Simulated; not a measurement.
# LiF (Fm-3m): H_i (bond centre, by F), q = +1, part 2 of 2

Wanted: the geometry of H_i (bond centre, by F) at charge +1 in LiF (Fm-3m), and the states that it brings. We take a cell of 54 host atoms with 1 H put in.

Plane-wave PAW DFT, PBEsol and HSE06; relaxation and single points of a defect supercell at fixed charge in a uniform background.

So far. Step 2 (Geometry, PBEsol): Among the atoms that came to bonding distance: F30–H55 1.15 Å (from 2.24).

## 3. Geometry, HSE06

Level of this step: plane-wave PAW DFT, HSE06; relaxation of all atoms of a supercell at fixed charge in a uniform background; PAW set soft_1.

A change of functional changes the forces, most of all where a carrier localises, so the structure is relaxed again under HSE06.

The sampling is now the zone centre alone.

qp1.hrelax/input.yaml

```yaml
crystal:
  checkpoint: "../qp1.relax.run"
  host: checkpoint
total_charge: 1
basis:
  ecutwfc: 420
  xc_grid: 2
hamiltonian:
  xc: hse06
  pseudopotentials: { kind: paw, paw: { folder: soft_1 } }
kpoints:
  mp_grid: { grid: [1, 1, 1] }
scf:
  occupations: { method: fixed }
  max_iter: 100
output:
  forces: true
  charged_corrections:
    epsilon: 2.09
    static_epsilon: 9.46
    defect_position: [0.416667, 0.583333, 0.583333]
relax:
  f_tol: 0.03
  max_steps: 40
  escape_saddle: false
checkpoint:
  read: "../qp1.relax.run"
  write: "../qp1.hrelax.run"
  compress: false
  write_wavefunctions: true
  write_every: 100000
```

Command:

```sh
$ dft run input.yaml --threads 4 --pin off --max-ram 14131MiB --backend cpu --events-out ev --progress --plain --runs-dir out
```

Numbers of over 12 decimals in the logs are rounded to 6 here.

The log of the run:

```text
[...]
Warning: checkpoint.read: hamiltonian.xc differs: saved pbesol, current hse06; the SCF iterates under this deck's functional from the saved state
crystal.checkpoint: the structure is that of <dir>, a `relax` run, at its step 11: its result, under pbesol at a charge of 1 e; 55 atoms read, 0 with a starting moment; this deck's functional is hse06; crystal.structure_sha256 for this input is
exact exchange: scf.exx.singularity resolves to wigner_seitz, which cuts the screened interaction at the faces of the exchange supercell's Wigner-Seitz cell, so that each pair interacts once, at the shortest of its separations (the periodic images that this [...]
[...]
davidson cushion auto → on  (no smearing: the cushion is to keep the highest requested band from converging to the state above it; pin scf.eigensolver.cushion to override)
Crystal: 55 atoms, lattice volume = 434.138 Å³
Basis set: ecut = 420 eV, 8441 PW (Γ), exchange–correlation on 120×120×120 points (8 copies of the dense FFT grid, shifted against one another)
Bands: 190, of which v1, the nominal top of the filled ones, is band 135 counted from 1 (134 counted from 0)
Symmetry: 1 space group operations
[...]
k-points: 1
[...]
iter 1 solved again at ethr=2.21e-4 eV; its pass at ethr=1.00e-1 eV (dr2=5.97e-1 eV) is discarded
[...]
SCF iter   7: F=-27455.332861 eV  HF=-27455.332861 eV  |F-HF|=1.90e-8  |Δ(HF+E_count)|=   2.62e-7  Δρ=6.06e-6  dr2=9.08e-8  ethr=2.08e-10  ⟨swp⟩=5.0  Hψ=584  notcnv=0
SCF 1 converged in 7 iterations: F = -27455.332861 eV  dr2 = 9.08e-8
[...]
Exchange kernel: α = 0.2500, screened, ω = 0.2079 Å⁻¹, Wigner–Seitz truncation, v(0) = 756.1773 eV·Å³, q-mesh 1×1×1, nearest image of the exchange supercell L = 8.50 Å, pair-density grid 36×36×36, without the augmentation charges, whose exchange is taken in [...]
Frozen-core exchange: fock
[...]
SCF iter   7: F=-27454.027284 eV  HF=-27454.027316 eV  |F-HF|=3.17e-5  |Δ(HF+E_count)|=   7.27e-5  Δρ=2.21e-5  dr2=5.25e-6  ethr=5.09e-9  ⟨swp⟩=4.0  Hψ=671  notcnv=0
SCF 2 stopped early in 7 iterations: F = -27454.027284 eV  dr2 = 5.25e-6
  Residual-converged pass: ⟨swp⟩=2.0  Hψ=363  notcnv=0  max |occ|·‖R‖ = 6.0e-6 eV (tolerance 6.7e-6 eV)  dr2=5.25e-6  dr2_onsite=8.60e-8  max |Δocc| = 0.0e0
hybrid outer 1: dexx = +6.315e-2 eV, tail = 1.18e-4 eV
SCF iter   1: F=—  HF=-27454.029027 eV  |F-HF|=—  |Δ(HF+E_count)|=         —  Δρ=5.05e-5  dr2=7.98e-6  ethr=2.18e-7  ⟨swp⟩=3.0  Hψ=498  notcnv=0
[...]
SCF iter   4: F=-27454.029027 eV  HF=-27454.029027 eV  |F-HF|=4.77e-10  |Δ(HF+E_count)|=   1.89e-8  Δρ=6.55e-7  dr2=1.19e-9  ethr=3.70e-11  ⟨swp⟩=3.0  Hψ=544  notcnv=0
SCF 3 converged in 4 iterations: F = -27454.029027 eV  dr2 = 1.19e-9
[...]
hybrid outer 2: dexx = +1.236e-6 eV, tail = 3.19e-8 eV, Δε = 5.92e-4 eV (about 1.01e-5 eV left of the loop's levels), ΔF = 1.43e-3 eV/Å (tail 1.88e-4)
relax step   1: F+E_penalty+E_count = -27454.02902704 eV  Δ(F+E_penalty+E_count) = +0.000e0 eV  max|allowed force component| = 2.996e-1 eV/Å  Δτ_max = 0.0000 Å  (18 SCF iters, accepted)
[...]
relax step   2: F+E_penalty+E_count = -27454.03442401 eV  Δ(F+E_penalty+E_count) = -5.397e-3 eV  max|allowed force component| = 1.391e-1 eV/Å  Δτ_max = 0.0086 Å  (8 SCF iters, dr2 threshold 5.61e-6 eV, accepted)
relax step   3: F+E_penalty+E_count = -27454.03642846 eV  Δ(F+E_penalty+E_count) = -2.004e-3 eV  max|allowed force component| = 1.712e-2 eV/Å  Δτ_max = 0.0085 Å  (10 SCF iters, dr2 threshold 1.21e-6 eV, accepted)
[...]
relax step   4: F+E_penalty+E_count = -27454.03642846 eV  Δ(F+E_penalty+E_count) = -1.455e-9 eV  max|allowed force component| = 1.676e-2 eV/Å  Δτ_max = 0.0000 Å  (4 SCF iters, accepted)
hybrid SCF converged: 2 outer / 4 inner (+0 warm-up), last move |dexx| = 2.50e-11 eV, tail = 2.95e-10 eV
Stability not checked: this state was not tested for a lower state beside it, because the functional holds exact exchange (a hybrid, or Hartree-Fock), whose exchange loop this test does not read (fock_operator; see scf.lower_state_search)
Free energy (F): -27454.036428 eV
[...]
Internal energy: -27454.036428 eV  (E = F + TS)
E sigma→0 (E₀):  -27454.036428 eV
Fermi energy:    -0.550317 eV
[...]
--- Forces (eV/Å), atoms counted from 1 ---
  atom   1  Li    -0.00268435    -0.00279256    -0.00000923
  atom   2  F      0.00113661     0.00119500     0.00016962
  [... 9 atoms left out ...]
  atom  12  F      0.00302916    -0.00191061    -0.01337803
  [... 3 atoms left out ...]
  atom  16  F      0.00181427     0.00141035    -0.00035920
  [... 11 atoms left out ...]
  atom  28  F     -0.01419875    -0.01453158    -0.00234655
  atom  29  Li    -0.00168008    -0.00162620    -0.00125130
  atom  30  F      0.01676042     0.01671192     0.00137298
  [... 2 atoms left out ...]
  atom  33  Li    -0.00022901    -0.00962961     0.00037278
  atom  34  F      0.00200787    -0.00246353     0.01346660
  atom  35  Li    -0.00650319     0.00377684    -0.00042296
  [... 15 atoms left out ...]
  atom  51  Li    -0.00237783    -0.00246920     0.00465579
  [... 3 atoms left out ...]
  atom  55  H      0.00113731     0.00126373     0.00067245
  max |Σ_I F_I| component: 1.24e-5 eV/Å
--- Charged-cell corrections in eV (Makov–Payne, q = +1.000 e, ε = 9.460) ---
[...]
E_corr1          = +0.290309  (monopole, q²α_M/2εL)
[...]
--- Band table (eV) ---
[...]
guard bands above this table: 18 of the run's 190 bands. The solve was not asked for them (output.publish_guard_bands: true or output.eigenvalues: true publishes all)
--- Relaxed structure (4 steps of the walk, 4 accepted, 0 SCFs on fresh bases) ---
  F+E_penalty+E_count = -27454.03642846 eV   max|allowed force component| = 1.676e-2 eV/Å
  atoms:
    - { symbol: Li, position: [-0.001204, 0.001257, -0.000193] }
    - { symbol: F, position: [0.166763, 0.169227, 0.162152] }
    [... 9 atoms left out ...]
    - { symbol: F, position: [0.162693, 0.506303, 0.830155] }
    [... 3 atoms left out ...]
    - { symbol: F, position: [0.160862, 0.839239, 0.494753] }
    [... 11 atoms left out ...]
    - { symbol: F, position: [0.498865, 0.501305, 0.530875] }
    - { symbol: Li, position: [0.325727, 0.328193, 0.671703] }
    - { symbol: F, position: [0.498746, 0.501213, 0.797265] }
    [... 2 atoms left out ...]
    - { symbol: Li, position: [0.322134, 0.677903, 0.324147] }
    - { symbol: F, position: [0.493748, 0.837381, 0.499153] }
    - { symbol: Li, position: [0.286744, 0.713380, 0.664916] }
    [... 15 atoms left out ...]
    - { symbol: Li, position: [0.671781, 0.674234, 0.325726] }
    [... 3 atoms left out ...]
    - { symbol: H, position: [0.498777, 0.501239, 0.663970] }
```

The job ended after 70 s (4 threads of Arm Neoverse V2, shared host; peak memory 0.95 GiB; 4.2 min of CPU time).

Step by step:

| step | energy less that of the first step (eV) | largest force component (eV/Å) |
| --- | --- | --- |
| 1 | 0.0000 | 0.2996 |
| 2 | -0.0054 | 0.1391 |
| 3 | -0.0074 | 0.0171 |
| 4 | -0.0074 | 0.0168 |

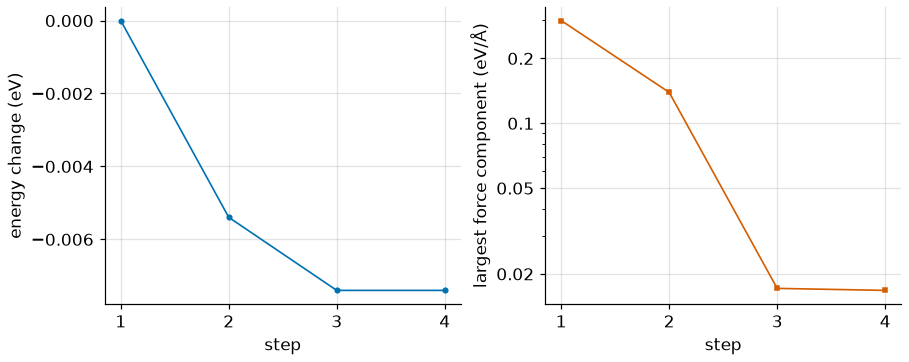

Energy and largest force along the relaxation.

The atoms that moved most (Å):

| atom | dx | dy | dz | length |
| --- | --- | --- | --- | --- |
| F28 | 0.012 | 0.012 | -0.002 | 0.017 |
| F30 | -0.010 | -0.010 | 0.001 | 0.014 |
| F12 | 0.003 | -0.002 | -0.005 | 0.006 |
| F24 | -0.002 | 0.003 | -0.005 | 0.006 |
| F34 | 0.002 | -0.002 | 0.005 | 0.006 |
| F46 | -0.003 | 0.002 | 0.005 | 0.006 |

The largest force component ends at 0.0168 eV/Å, within the tolerance of 0.03 eV/Å. The energy fell by 0.01 eV.

Neighbours of H55 at the end:

| atom | distance (Å) |
| --- | --- |
| F28 | 1.131 |
| F30 | 1.133 |
| Li47 | 1.803 |
| Li35 | 1.803 |
| F12 | 2.462 |
| F24 | 2.462 |
| F34 | 2.462 |
| F46 | 2.462 |
| Li51 | 2.509 |
| Li29 | 2.510 |
| Li25 | 2.514 |
| Li53 | 2.516 |

## 4. Levels and charges at this geometry

This run also reports how far each state near the gap is spread.

qp1.hyb/input.yaml

```yaml
crystal:
  checkpoint: "../qp1.hrelax.run"
  host: checkpoint
total_charge: 1
basis:
  ecutwfc: 420
  xc_grid: 2
hamiltonian:
  xc: hse06
  pseudopotentials: { kind: paw, paw: { folder: soft_1 } }
kpoints:
  mp_grid: { grid: [1, 1, 1] }
scf:
  occupations: { method: fixed }
  max_iter: 100
output:
  forces: true
  charged_corrections:
    epsilon: 2.09
    static_epsilon: 9.46
    defect_position: [0.416667, 0.583333, 0.583333]
  eigenvalues: true
  eigenstates: { localisation: true }
  populations: true
checkpoint:
  read: "../qp1.hrelax.run"
  write: "../qp1.hyb.run"
  compress: false
  write_wavefunctions: false
  write_every: 100000
```

The log of the run:

```text
[...]
Warning: at least one further symmetry operation maps every atom of the structure, as the run holds it, onto an atom to within 3.04e-5 (fractional), and is not used: no operation is sought that the atoms, as the run holds them, miss by more than 2.00e-5, [...]
[...]
Crystal: 55 atoms, lattice volume = 434.138 Å³
Basis set: ecut = 420 eV, 8441 PW (Γ), exchange–correlation on 120×120×120 points (8 copies of the dense FFT grid, shifted against one another)
Bands: 190, of which v1, the nominal top of the filled ones, is band 135 counted from 1 (134 counted from 0)
Symmetry: 1 space group operations
[...]
k-points: 1
[...]
Stability of the state it starts from, as read at its close in the unpolarized treatment: not read, because the functional holds exact exchange (a hybrid, or Hartree-Fock), whose exchange loop this test does not read (fock_operator)
[...]
Frozen-core exchange: fock
[...]
[... 15 atoms left out ...]
  atom  51  Li    -0.00237791    -0.00246928     0.00465651
  [... 3 atoms left out ...]
  atom  55  H      0.00113627     0.00126268     0.00067244
  max |Σ_I F_I| component: 1.56e-5 eV/Å
--- Charged-cell corrections in eV (Makov–Payne, q = +1.000 e, ε = 2.090 of the electrons, 9.460 with the ions) ---
[...]
E_corr1          = +1.314032  (monopole, q²α_M/2εL)
  F Makov-Payne    = n/a  (the rows are of the electrons' constant alone; dft place-levels tells what screens the charge)
[...]
--- Band table (eV) ---
[...]
--- Löwdin populations: 55 sites ---
  site symbol       q [e]
     0     Li      2.2045
     1      F      7.7411
  [... 9 atoms left out ...]
    11      F      7.7392
  [... 3 atoms left out ...]
    15      F      7.7413
  [... 11 atoms left out ...]
    27      F      7.5523
    28     Li      2.2049
    29      F      7.5532
  [... 2 atoms left out ...]
    32     Li      2.2005
    33      F      7.7392
    34     Li      2.1929
  [... 15 atoms left out ...]
    50     Li      2.2049
  [... 3 atoms left out ...]
    54      H      0.5892
  spilling = 0.004797 (of n_electrons = 270.000000)
[key lines of the parts left out:]
Free energy (F): -27454.036428 eV
Fermi energy:    -0.550317 eV
```

The job ended after 17 s (4 threads; peak memory 0.96 GiB; 60 s of CPU time).

In the SCF lines HF is the Harris–Foulkes energy and dr2 the Hartree energy of the density residual, in eV; the loop may stop once dr2 is under the threshold and the program's other checks hold. Hψ counts applications of the Hamiltonian.

From eigenstates.tsv, first k-point; energies on the run's zero. The participation number counts the atoms that a state is spread over, of 55; bands count from 0.

| spin | band | energy (eV) | occupation | participation | largest share on | share |
| --- | --- | --- | --- | --- | --- | --- |
| both | 129 | -0.653 | 2.00 | 13.6 | F24 | 0.08 |
| both | 130 | -0.649 | 2.00 | 14.0 | F54 | 0.10 |
| both | 131 | -0.638 | 2.00 | 12.3 | F54 | 0.15 |
| both | 132 | -0.573 | 2.00 | 25.5 | F52 | 0.05 |
| both | 133 | -0.561 | 2.00 | 26.1 | F14 | 0.05 |
| both | 134 | -0.550 | 2.00 | 26.0 | F54 | 0.05 |
| both | 135 | 10.682 | 0.00 | 38.2 | F30 | 0.06 |
| both | 136 | 12.085 | 0.00 | 42.6 | H55 | 0.05 |
| both | 137 | 12.402 | 0.00 | 37.9 | F28 | 0.06 |
| both | 138 | 12.609 | 0.00 | 41.3 | F54 | 0.05 |
| both | 139 | 12.666 | 0.00 | 41.3 | F12 | 0.03 |

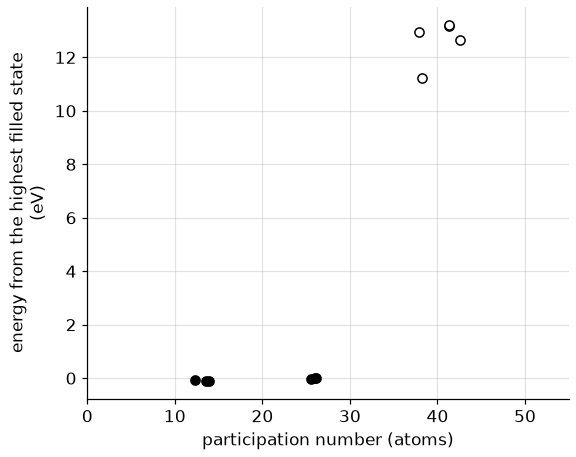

States next to the filling edge at the first k-point: energy against spread. Filled marks are occupied, open marks empty.

Under HSE06 at the zone centre alone, the highest filled state is spread over 26 of 55 atoms, and the lowest empty one, 11.23 eV above it, is spread over 38 of 55 atoms.

Löwdin populations of the atoms near the centre, and their excess over far atoms of the same element, which can also hold differences between inequivalent host sites (the log counts sites from 0):

| atom | distance from the centre (Å) | electrons | excess |
| --- | --- | --- | --- |
| F28 | 0.83 | 7.552 | -0.188 |
| H55 | 0.98 | 0.589 | - |
| Li35 | 1.30 | 2.193 | -0.012 |
| F30 | 1.95 | 7.553 | -0.187 |
| F12 | 2.24 | 7.739 | -0.001 |
| F34 | 2.24 | 7.739 | -0.001 |
| F16 | 2.30 | 7.741 | 0.001 |
| Li51 | 2.31 | 2.205 | 0.000 |

## 5. Single point

The energy is taken again at one point at (¼, ¼, ¼), on the same structure.

The sampling is now one point at (¼, ¼, ¼).

qp1.hybq/input.yaml, as its differences from qp1.hyb/input.yaml of step 4:

```diff
@@ -11,3 +11,3 @@
 kpoints:
-  mp_grid: { grid: [1, 1, 1] }
+  mp_grid: { grid: [1, 1, 1], shift: [0.25, 0.25, 0.25] }
 scf:
@@ -22,7 +22,5 @@
   eigenvalues: true
-  eigenstates: { localisation: true }
-  populations: true
 checkpoint:
   read: "../qp1.hrelax.run"
-  write: "../qp1.hyb.run"
+  write: "../qp1.hybq.run"
   compress: false
```

The log of the run:

```text
[...]
Warning: kpoints.mp_grid.shift: disabling space-group detection — at a shift other than 0 and half a step a hybrid functional's run that is held to the crystal's symmetry can end above its lowest state, and by default nothing tells of it, so the full k-mesh [...]
[...]
Crystal: 55 atoms, lattice volume = 434.138 Å³
Basis set: ecut = 420 eV, 8441 PW (Γ), exchange–correlation on 120×120×120 points (8 copies of the dense FFT grid, shifted against one another)
Bands: 190, of which v1, the nominal top of the filled ones, is band 135 counted from 1 (134 counted from 0)
Symmetry: 1 space group operations
k-points: 1
[...]
SCF iter   4: F=-27455.600785 eV  HF=-27455.601236 eV  |F-HF|=4.51e-4  |Δ(HF+E_count)|=   1.35e-3  Δρ=7.47e-4  dr2=1.25e-3  ethr=3.09e-6  ⟨swp⟩=3.0  Hψ=422  notcnv=0
SCF 1 stopped early in 4 iterations: F = -27455.600785 eV  dr2 = 1.25e-3
[...]
Frozen-core exchange: fock
[...]
E sigma→0 (E₀):  -27454.269317 eV
Fermi energy:    -0.576070 eV
[...]
--- Forces (eV/Å), atoms counted from 1 ---
  atom   1  Li    -0.00299509    -0.00310723    -0.00001584
  atom   2  F      0.00140689     0.00146724    -0.00109815
  [... 9 atoms left out ...]
  atom  12  F      0.00054832    -0.00092485    -0.01243525
  [... 3 atoms left out ...]
  atom  16  F      0.00298472    -0.00045525    -0.00015683
  [... 11 atoms left out ...]
  atom  28  F     -0.03493536    -0.03527199     0.00354178
  atom  29  Li    -0.00264034    -0.00258539    -0.00011299
  atom  30  F      0.03757082     0.03751807    -0.00471185
  [... 2 atoms left out ...]
  atom  33  Li    -0.00024397    -0.00652288    -0.00062672
  atom  34  F      0.00099143    -0.00002891     0.01253664
  atom  35  Li    -0.01022236     0.00751027    -0.00039375
  [... 15 atoms left out ...]
  atom  51  Li    -0.00166333    -0.00175799     0.00205250
  [... 3 atoms left out ...]
  atom  55  H      0.00123551     0.00136156     0.00069990
  max |Σ_I F_I| component: 2.33e-5 eV/Å
[...]
E_corr1          = +1.314032  (monopole, q²α_M/2εL)
[...]
--- Band table (eV) ---
[...]
[key lines of the parts left out:]
Free energy (F): -27454.269317 eV
```

It took 56 s on 4 threads; peak memory 1.1 GiB; 3.2 min of CPU time.

Under HSE06 at one point at (¼, ¼, ¼) the largest force component on this structure is 0.04 eV/Å. Filled and empty levels lie 11.48 eV apart.

From the caveats of place-levels on the HSE06 run of this state at one point at (¼, ¼, ¼), each cut to its opening words:

- charge +1: how wide its charge is, is not read beside other atoms or cores, and a band state would take no correction
- charge +1: its alignment with the host at atomic sites is doubtful: the cell is too small to show whether the defect's potential has decayed: take a larger one
- charge +1: the far atoms show a dipole or second moment of the defect's charge, for which the correction takes or leaves out 0.195 eV: further moments aren't read, and [...]

## 6. What came out

```json
{
  "charge": "+1",
  "total moment": "none, the run has no spin polarisation",
  "energy gained in the first finished relaxation of this state as set up": "4.13 eV, from the start as set up",
  "largest displacement from the places given at the start (HSE06)": "0.99 Å, counted against the far atoms",
  "neighbours of H55 (HSE06)": "F 1.13, F 1.13, Li 1.80, Li 1.80, F 2.46, F 2.46, F 2.46, F 2.46, Li 2.51, Li 2.51, Li 2.51, Li 2.52 Å",
  "correction by place-levels, image charge and alignment (HSE06)": "0.35 eV",
  "highest filled state at the first k-point": "spread over 26 of 55 atoms",
  "lowest empty state at the first k-point": "11.23 eV above it, spread over 38 of 55 atoms"
}
```

**Reading.** At charge +1 the cell relaxes by 4.13 eV from its start (a figure that depends in part on that start) in its first finished relaxation; after the last one (HSE06) atoms stand up to 0.99 Å from the places given at the start; at the first k-point the highest filled state is spread over 26 of 55 atoms and the lowest empty one lies 11.23 eV above it. place-levels (HSE06) holds charge +1 at 0 μB, and puts (+1/0) at 7.54 eV (no change of the lowest state) above the valence top, with a gap of 11.55 eV. The energy fell by 4.133 eV from the randomly displaced start; against the sites as typed, H55 ends farthest off, by 0.98 Å, once the mean shift is taken out. H55 ends 0.98 Å from where it was put, so the defect's name tells the start alone. Under HSE06, from the first step to the last the energy fell by 0.007 eV, and the largest move was 0.017 Å (F28). Limits: one k-point off the zone centre stands for the whole zone; the images are only 8.5 Å apart.

[Logs are printed without paths, hosts, clocks, repeated set-up lines and the standing remarks that a program may print on its own settings, such as how far it seeks lower states.]

[Hosts, paths, dates, database ids (printed as entryN), source tags and the programs' standing remarks are cut or masked in the printed files.]

[A defect's name tells the site on which it was built; relaxed atoms can leave that site.]

[For some hosts the program warned that the k-mesh of the response run may be too coarse for force constants and the static dielectric constant; such warnings are not shown here.]
